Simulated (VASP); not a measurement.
# Y3B: a set of VASP runs, part 6 of 6

Aim: see what Y3B gives as the level of theory, the job and the settings change. The cell is invented: it takes the structure of a Materials Project entry for GdY3 (space group 221 there), with some of its atoms replaced by other elements, volume scaled by an estimate. It may not be a known or stable phase.

VASP 6.6.1, plane waves and PAW; the level of theory is named at each step.

Still holding for the runs below: The k-mesh is coarse for a metal.

So far, bulk modulus (GPa): step 13 (fit for BLYP) 51.4.

## Step 17: Ionic relaxation at fixed cell (LDA, atoms displaced, through ASE)

This step: LDA; plane waves and PAW (Y_sv, B); invented cell (VASP 6.6.1).

With the cell held (ISIF = 2), the atoms move to where the forces vanish. LDA, the lowest rung, knows the local density alone.

File run.py:

```python
import numpy as np
from ase.calculators.vasp import Vasp
from ase.io import read

atoms = read('Y3B.cif')

calc = Vasp(
    xc='lda',
    pp='LDA',
    prec='Accurate',
    encut=420,
    ediff=1e-06,
    nelm=100,
    ismear=0,
    sigma=0.01,
    lreal=False,
    algo='Normal',
    nbands=24,
    lorbit=11,
    lwave=False,
    lcharg=False,
    kpar=2,
    ibrion=2,
    nsw=60,
    isif=2,
    ediffg=-0.01,
    pp_version='64',
    setups={'Y': '_sv', 'B': ''},
    kpts=(5, 5, 5),
    gamma=True,
    txt='vasp.out',
)
atoms.calc = calc

print("energy (eV):", round(atoms.get_potential_energy(), 6))
print("Fermi level (eV):", round(calc.get_fermi_level(), 4))
print("forces (eV/A):")
print(np.round(atoms.get_forces(), 4))
print("stress (GPa, Voigt, tension positive):", np.round(atoms.get_stress() * 160.21766, 3))
print("cell (A, degrees):", np.round(atoms.cell.cellpar(), 4))
print("volume (A^3):", round(atoms.get_volume(), 4))
print("positions:")
print(np.round(atoms.get_scaled_positions(), 5))
```

File Y3B.cif:

```cif
data_Y3B
_cell_length_a 4.49416422
_cell_length_b 4.49416422
_cell_length_c 4.49416422
_cell_angle_alpha 90.00000000
_cell_angle_beta 90.00000000
_cell_angle_gamma 90.00000000
_space_group_name_H-M_alt 'P1'
_space_group_name_Hall 'P 1'
_space_group_IT_number 1
loop_
_space_group_symop_operation_xyz
'x,y,z'
loop_
_atom_site_label
_atom_site_type_symbol
_atom_site_symmetry_multiplicity
_atom_site_Wyckoff_symbol
_atom_site_fract_x
_atom_site_fract_y
_atom_site_fract_z
_atom_site_occupancy
Y1 Y 1 a 0.4967910000 -0.0021550000 0.5008280000 1
Y2 Y 1 a -0.0000390000 0.5019870000 0.4996400000 1
Y3 Y 1 a 0.5051100000 0.5008950000 0.0002690000 1
B1 B 1 a 0.0008070000 0.0053660000 -0.0011570000 1
```

Potentials, in the order of the species: Y_sv and B (LDA family, release 64).

Command:

```bash
> export ASE_VASP_COMMAND="mpirun -np 2 vasp_std"
> python run.py
```

The program printed:

```text
energy (eV): -26.626729
Fermi level (eV): 3.8131
forces (eV/A):
[[-0.0023  0.0031 -0.0046]
 [-0.0028 -0.0003  0.0077]
 [ 0.0026  0.0017 -0.0057]
 [ 0.0026 -0.0045  0.0025]]
stress (GPa, Voigt, tension positive): [ 3.644  2.274  3.544  0.152 -0.014  0.103]
cell (A, degrees): [ 4.4942  4.4942  4.4942 90.     90.     90.    ]
volume (A^3): 90.7709
positions:
[[0.50766 0.98755 0.51492]
 [0.00247 0.46808 0.49984]
 [0.50072 0.46623 0.00372]
 [0.99182 0.08422 0.9811 ]]
```

Run time: 5.5 min. Hardware: 2 MPI ranks of Intel Xeon 6975P-C (Granite Rapids), shared host; peak memory 0.45 GiB.

The INCAR that ASE wrote:

```
ENCUT = 420.000000
SIGMA = 0.010000
EDIFF = 1.00e-06
EDIFFG = -1.00e-02
ALGO = Normal
PREC = Accurate
IBRION = 2
ISIF = 2
ISMEAR = 0
KPAR = 2
LORBIT = 11
NBANDS = 24
NELM = 100
NSW = 60
LCHARG = .FALSE.
LWAVE = .FALSE.
LREAL = .FALSE.
```

ASE turned this into the KPOINTS:

```
KPOINTS created by Atomic Simulation Environment
0
Gamma
5 5 5
0 0 0
```

VASP's own log, vasp.out:

```text
[banner, memory and clock lines left out]
running    2 mpi-ranks, on    1 nodes
 distrk:  each k-point on    1 cores,    2 groups
 distr:  one band on    1 cores,    1 groups

 POSCAR found type information on POSCAR Y B
 POSCAR found :  2 types and       4 ions
 LDA part: xc-table for (Slater(with rela. corr.)+CA(PZ))
 , standard interpolation
 POSCAR, INCAR and KPOINTS ok, starting setup
 FFT: planning ... GRIDC
 FFT: planning ... GRID_SOFT
 FFT: planning ... GRID
 WAVECAR not read
 entering main loop
       N       E                     dE             d eps       ncg     rms          rms(c)
DAV:   1     0.151881929795E+03    0.15188E+03   -0.16574E+04  3024   0.126E+03
DAV:   2    -0.124271282160E+02   -0.16431E+03   -0.16071E+03  3520   0.300E+02
DAV:   3    -0.276536463115E+02   -0.15227E+02   -0.14836E+02  5600   0.525E+01
DAV:   4    -0.281839114571E+02   -0.53027E+00   -0.52096E+00  4080   0.109E+01
DAV:   5    -0.281983696363E+02   -0.14458E-01   -0.14452E-01  4728   0.162E+00    0.387E+01
DAV:   6    -0.266692481521E+02    0.15291E+01   -0.10411E+01  3768   0.939E+00    0.287E+01
DAV:   7    -0.265629556775E+02    0.10629E+00   -0.17514E+00  4376   0.474E+00    0.110E+01
DAV:   8    -0.265739547724E+02   -0.10999E-01   -0.16959E-01  4840   0.183E+00    0.139E+00
DAV:   9    -0.265719607090E+02    0.19941E-02   -0.35427E-02  4048   0.101E+00    0.346E-01
DAV:  10    -0.265712884524E+02    0.67226E-03   -0.33228E-03  4400   0.314E-01    0.161E-01
DAV:  11    -0.265711310544E+02    0.15740E-03   -0.82328E-04  4424   0.106E-01    0.622E-02
DAV:  12    -0.265711200053E+02    0.11049E-04   -0.56516E-05  4184   0.495E-02    0.169E-02
DAV:  13    -0.265711211190E+02   -0.11137E-05   -0.10666E-05  4792   0.127E-02    0.815E-03
DAV:  14    -0.265711201843E+02    0.93466E-06   -0.10015E-05  3504   0.897E-03    0.196E-03
DAV:  15    -0.265711201438E+02    0.40515E-07   -0.38491E-07  2624   0.270E-03
   1 F= -.26571120E+02 E0= -.26571000E+02  d E =-.265711E+02
 curvature:   0.00 expect dE= 0.000E+00 dE for cont linesearch  0.000E+00
 trial: gam= 0.00000 g(F)=  0.287E-02 g(S)=  0.000E+00 ort = 0.000E+00 (trialstep = 0.100E+01)
 search vector abs. value=  0.287E-02
 bond charge predicted
       N       E                     dE             d eps       ncg     rms          rms(c)
DAV:   1    -0.265714839381E+02   -0.36375E-03   -0.29910E-01  3024   0.414E+00    0.174E-01
DAV:   2    -0.265730933356E+02   -0.16094E-02   -0.16885E-02  4016   0.769E-01    0.136E-01
DAV:   3    -0.265730676658E+02    0.25670E-04   -0.38972E-04  4008   0.123E-01    0.857E-02
DAV:   4    -0.265730409537E+02    0.26712E-04   -0.75221E-05  4096   0.833E-02    0.227E-02
DAV:   5    -0.265730421330E+02   -0.11793E-05   -0.20603E-05  3824   0.316E-02    0.617E-03
DAV:   6    -0.265730420924E+02    0.40643E-07   -0.42799E-06  3712   0.129E-02
   2 F= -.26573042E+02 E0= -.26572922E+02  d E =-.192195E-02
[... from here on, the cycles between the ionic steps are left out ...]
   3 F= -.26573288E+02 E0= -.26573168E+02  d E =-.216809E-02
   4 F= -.26573287E+02 E0= -.26573167E+02  d E =-.216715E-02
   5 F= -.26573363E+02 E0= -.26573242E+02  d E =-.756909E-04
   6 F= -.26573576E+02 E0= -.26573455E+02  d E =-.288332E-03
   7 F= -.26573954E+02 E0= -.26573833E+02  d E =-.666285E-03
   8 F= -.26574513E+02 E0= -.26574393E+02  d E =-.122591E-02
   9 F= -.26574792E+02 E0= -.26574682E+02  d E =-.150508E-02
  10 F= -.26574837E+02 E0= -.26574722E+02  d E =-.154977E-02
  11 F= -.26574945E+02 E0= -.26574831E+02  d E =-.107822E-03
  12 F= -.26575288E+02 E0= -.26575177E+02  d E =-.451097E-03
  13 F= -.26576056E+02 E0= -.26575951E+02  d E =-.121859E-02
  14 F= -.26577887E+02 E0= -.26577802E+02  d E =-.304960E-02
  15 F= -.26581999E+02 E0= -.26581954E+02  d E =-.716185E-02
  16 F= -.26581149E+02 E0= -.26581036E+02  d E =-.631211E-02
  17 F= -.26583705E+02 E0= -.26583641E+02  d E =-.886794E-02
  18 F= -.26583964E+02 E0= -.26583907E+02  d E =-.912673E-02
  19 F= -.26584163E+02 E0= -.26584112E+02  d E =-.199016E-03
  20 F= -.26584674E+02 E0= -.26584629E+02  d E =-.710611E-03
  21 F= -.26585209E+02 E0= -.26585162E+02  d E =-.124515E-02
  22 F= -.26585908E+02 E0= -.26585861E+02  d E =-.698685E-03
  23 F= -.26587952E+02 E0= -.26587906E+02  d E =-.274278E-02
  24 F= -.26591791E+02 E0= -.26591746E+02  d E =-.658252E-02
  25 F= -.26598357E+02 E0= -.26598311E+02  d E =-.131484E-01
  26 F= -.26606004E+02 E0= -.26605956E+02  d E =-.207949E-01
  27 F= -.26612632E+02 E0= -.26612557E+02  d E =-.662791E-02
  28 F= -.26619028E+02 E0= -.26618983E+02  d E =-.130246E-01
  29 F= -.26619215E+02 E0= -.26619169E+02  d E =-.132110E-01
  30 F= -.26623091E+02 E0= -.26623029E+02  d E =-.387600E-02
  31 F= -.26624509E+02 E0= -.26624450E+02  d E =-.529380E-02
  32 F= -.26625168E+02 E0= -.26625112E+02  d E =-.595344E-02
  33 F= -.26625175E+02 E0= -.26625118E+02  d E =-.595965E-02
  34 F= -.26625937E+02 E0= -.26625878E+02  d E =-.762203E-03
  35 F= -.26626546E+02 E0= -.26626481E+02  d E =-.137129E-02
  36 F= -.26626737E+02 E0= -.26626669E+02  d E =-.191190E-03
  37 F= -.26626762E+02 E0= -.26626695E+02  d E =-.216323E-03
  38 F= -.26626762E+02 E0= -.26626695E+02  d E =-.216278E-03
 curvature:  -1.19 expect dE=-0.201E-04 dE for cont linesearch -0.186E-07
 trial: gam= 0.16010 g(F)=  0.169E-04 g(S)=  0.000E+00 ort =-0.219E-05 (trialstep = 0.247E+01)
 search vector abs. value=  0.241E-04
 bond charge predicted
       N       E                     dE             d eps       ncg     rms          rms(c)
DAV:   1    -0.266267685735E+02   -0.65948E-05   -0.87170E-03  3024   0.675E-01    0.348E-02
DAV:   2    -0.266267978613E+02   -0.29288E-04   -0.35177E-04  4032   0.114E-01    0.183E-02
DAV:   3    -0.266267966659E+02    0.11953E-05   -0.10971E-05  3976   0.223E-02    0.868E-03
DAV:   4    -0.266267962382E+02    0.42772E-06   -0.15050E-06  3016   0.966E-03
  39 F= -.26626796E+02 E0= -.26626729E+02  d E =-.340891E-04
 trial-energy change:   -0.000034  1 .order   -0.000034   -0.000041   -0.000026
 step:   7.0001(harm=  7.0001)  dis= 0.00218  next Energy=   -26.626820 (dE=-0.579E-04)
 reached required accuracy - stopping structural energy minimisation
```

Parts of OUTCAR (step 17):

```text
   NELECT =      36.0000    total number of electrons

 E-fermi :   3.8131

 k-point     1 :       0.0000    0.0000    0.0000
  band No.  band energies     occupation
    ...
     15       2.0987      2.00000
     16       2.6059      2.00000
     17       2.6713      2.00000
     18       2.8294      2.00000
     19       2.9798      2.00000
     20       4.5118      0.00000
     21       4.5416      0.00000
     22       5.3284      0.00000
     23       6.4480      0.00000
     24       7.5015      0.00000

  Total       -2.0645215     -1.2886059     -2.0080183     -0.0581877     -0.0858878      0.0077809
  in kB      -36.4404032    -22.7448915    -35.4430779     -1.0270576     -1.5159858      0.1373393
  external PRESSURE =     -31.5427909 kB  Pullay stress =       0.0000000 kB

 POSITION                                       TOTAL-FORCE (eV/Angst)
 -----------------------------------------------------------------------------------
      2.28151      4.43823      2.31413        -0.002348      0.003107     -0.004561
      0.01112      2.10365      2.24635        -0.002829     -0.000338      0.007695
      2.25030      2.09533      0.01673         0.002558      0.001733     -0.005677
      4.45739      0.37850      4.40923         0.002619     -0.004501      0.002543
 -----------------------------------------------------------------------------------
    total drift:                               -0.000042     -0.000230      0.000036

  FREE ENERGIE OF THE ION-ELECTRON SYSTEM (eV)
  ---------------------------------------------------
  free  energy   TOTEN  =       -26.6267962382 eV

  energy  without entropy=      -26.6266608370  energy(sigma->0) =      -26.62672854

[... 6 parts as in an earlier step ...]

[... 12 further parts left out ...]
```

CONTCAR:

```
Y  B
   1.00000000000000
     4.4941642200000000    0.0000000000000000    0.0000000000000000
     0.0000000000000000    4.4941642200000000    0.0000000000000000
     0.0000000000000000    0.0000000000000000    4.4941642200000000
  Y               B
     3     1
Direct
     0.5076612007332406    0.9875537145537854    0.5149182392600631
     0.0024737176500904    0.4680838969569747    0.4998376818579789
     0.5007157678811948    0.4662340103588545    0.0037221391129881
     0.9918183137354788    0.0842213781303848    0.9811019397689719
```

Relaxation path (22 of 39):

```
step  energy less that of the first step (eV)  largest force (eV/Å)
   1                                   0.0000                0.1983
   3                                  -0.0022                0.0237
   5                                  -0.0022                0.0210
   6                                  -0.0025                0.0229
   8                                  -0.0034                0.0424
  10                                  -0.0037                0.0594
  12                                  -0.0042                0.0683
  14                                  -0.0068                0.1083
  15                                  -0.0109                0.1419
  17                                  -0.0126                0.1768
  19                                  -0.0130                0.1973
  21                                  -0.0141                0.2367
  23                                  -0.0168                0.2323
  25                                  -0.0272                0.2238
  26                                  -0.0349                0.2642
  28                                  -0.0479                0.1915
  30                                  -0.0520                0.1180
  32                                  -0.0540                0.0763
  34                                  -0.0548                0.0545
  35                                  -0.0554                0.0453
  37                                  -0.0556                0.0104
  39                                  -0.0557                0.0082
```

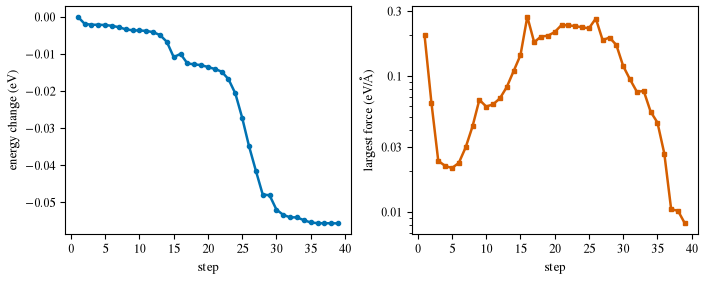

Energy and largest force along the relaxation.

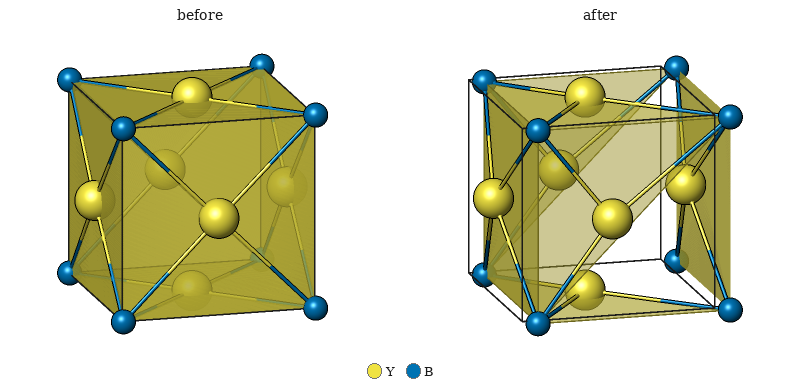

The structure before and after the relaxation, drawn at the same scale.

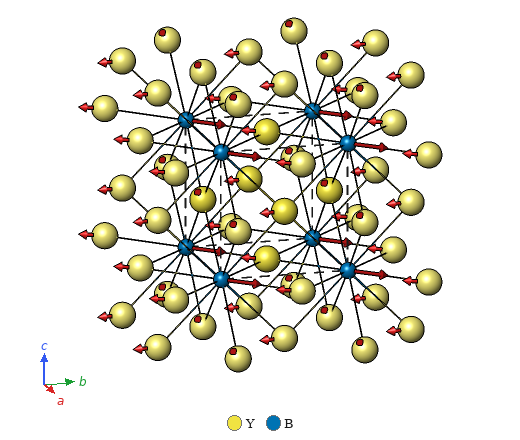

Displacements in the relaxation, exaggerated; the longest in the cell stands for 0.37 Å. Some periodic images of atoms are drawn too.

The atoms that moved most (Å):

```
atom      dx      dy      dz  length
  B4  -0.040   0.354  -0.080   0.365
  Y3  -0.020  -0.156   0.016   0.158
  Y2   0.011  -0.152   0.001   0.153
  Y1   0.049  -0.046   0.063   0.092
```

Final coordinates:

```xyz
4
Lattice="4.4942 0.0000 0.0000 0.0000 4.4942 0.0000 0.0000 0.0000 4.4942" Properties=species:S:1:pos:R:3 pbc="T T T"
Y     2.2815    4.4382    2.3141
Y     4.5053    2.1036    2.2464
Y     2.2503    2.0953    0.0167
B    -0.0368    0.3785    4.4092
```

Numbers from this step:

```yaml
irreducible_k_points: 63
symmetry_operations: 1
free_energy_toten: -26.63 eV
energy_at_zero_smearing: -26.63 eV
fermi_energy: 3.813 eV
pressure: -3.154 GPa
scf_cycles_over_all_ionic_steps: 223
```

It ends with a largest force of 0.008 eV/Å.

From the first step to the last the energy fell by 0.056 eV, and the largest move was 0.37 Å (B4).

## Step 18: Summary of results

```yaml
pressure_pbe_5x5x5_mesh: -0.0437 GPa
bulk_modulus_from_the_fit_blyp: 51.4 GPa
volume_from_the_fit_blyp: 23.7 Å³/atom
relaxed_volume_optb88_vdw_5x5x5_mesh_ferrimagnetic_start: 22.27 Å³/atom
relaxed_conventional_cell_a_b_c_optb88_vdw_5x5x5_mesh_ferrimagnetic_start: 4.466, 4.466, 4.466 Å
space_group_after_relaxing_within_0p02_a_optb88_vdw_5x5x5_mesh_ferrimagnetic_start: Pm-3m (No. 221)
relaxed_volume_pbe_5x5x5_mesh_cell_compressed: 22.65 Å³/atom
relaxed_conventional_cell_a_b_c_pbe_5x5x5_mesh_cell_compressed: 4.491, 4.491, 4.491 Å
space_group_after_relaxing_within_0p02_a_held_by_the_run_pbe_5x5x5_mesh_cell_compressed: Pm-3m (No. 221)
energy_gained_by_relaxing_the_atoms_lda_5x5x5_mesh_atoms_displaced: 13.9 meV/atom
```

Total energies from different functionals or data sets have different zeros and can't be compared. Across the runs of step 12 the energy above the lowest point runs from 0 meV/atom (1.04) to 44.2 meV/atom (0.94). Fit for BLYP: The energy above the fitted minimum runs from 4.7e-5 eV/atom (at 23.6 Å³/atom) to 0.0443 eV/atom (at 21.3 Å³/atom). Full relaxation (optB88-vdW, through ASE): The cell shrank by 1.9 % in volume. Relaxing cell and atoms (PBE, cell compressed, through ASE): The cell grew by 8.5 % in volume. Ionic relaxation at fixed cell (LDA, atoms displaced, through ASE): From the first step to the last the energy fell by 0.056 eV, and the largest move was 0.37 Å (B4). Spin-orbit coupling is left out; it would split some degenerate bands. The k-sampling is coarse for a metal, so the Fermi level, moments, pressures and the shape of the cell carry errors. No search among competing phases was made. All values are for a static lattice at zero temperature.

[Lines on the potential files, build, host, timing and source positions are cut from VASP's logs without a mark.]

[Logs are printed without paths, hosts, clocks, repeated set-up lines and the standing remarks that a program may print on its own settings, such as how far it seeks lower states.]

[Hosts, paths, dates, database ids (printed as entryN), source tags and the programs' standing remarks are cut or masked in the printed files.]

[A measured line is paired with the nearest computed mode of its activity, which favours agreement.]

[In band tables of VASP the shares of atoms and orbitals are scaled to a sum of 1 inside the atoms' spheres.]
